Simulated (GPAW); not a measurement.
# The S K absorption edge of NaTiS₂ beside the emission into the same level

NaTiS₂ in the trigonal space group P3̄m1, a = 3.557 Å and c = 6.721 Å. The absorbing S atom has three Ti at 2.50 Å and three Na at 2.83 Å as nearest neighbours. The S K edge was computed with LDA in GPAW, from dipole transitions into the empty bands. The core level stays filled, so the final states are those of the ground state. The lines are broadened by a Gaussian of 0.9 eV full width that widens to 3.5 eV at 25 eV.

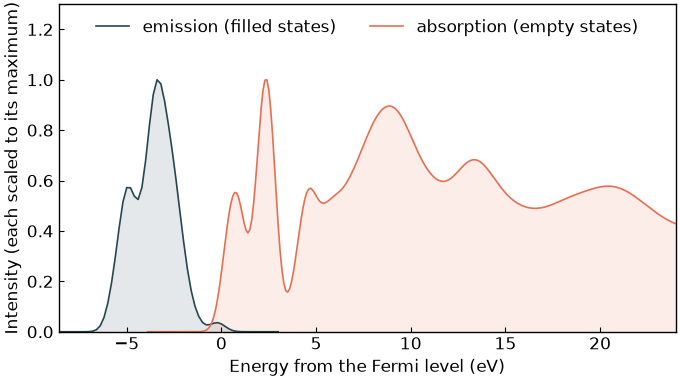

The emission is strongest 3.3 eV below the Fermi level, the absorption 2.4 eV above it. There is no gap on the mesh used, so the filled and empty parts meet. Both parts show the p character at the S atom: emission that of the filled bands, absorption that of the empty ones. Such bands belong to the neighbours as well. The missing core hole would change the absorption, in the first few eV most of all. Whether NaTiS₂ takes this structure at room conditions isn't tested here.

Measured cost of the runs behind these results (GPAW, LDA, NaTiS2, 4 atoms, cutoff 500 eV), all on 4 MPI ranks of Arm Neoverse V2, shared host:

| run | k-mesh | spectrum's k-mesh | empty bands | wall time |
| --- | --- | --- | --- | --- |
| SCF | 8×8×4 | – | – | 21 s |
| core-level spectrum | 11×11×5 | 10×10×5 | 52 | 2.1 min |
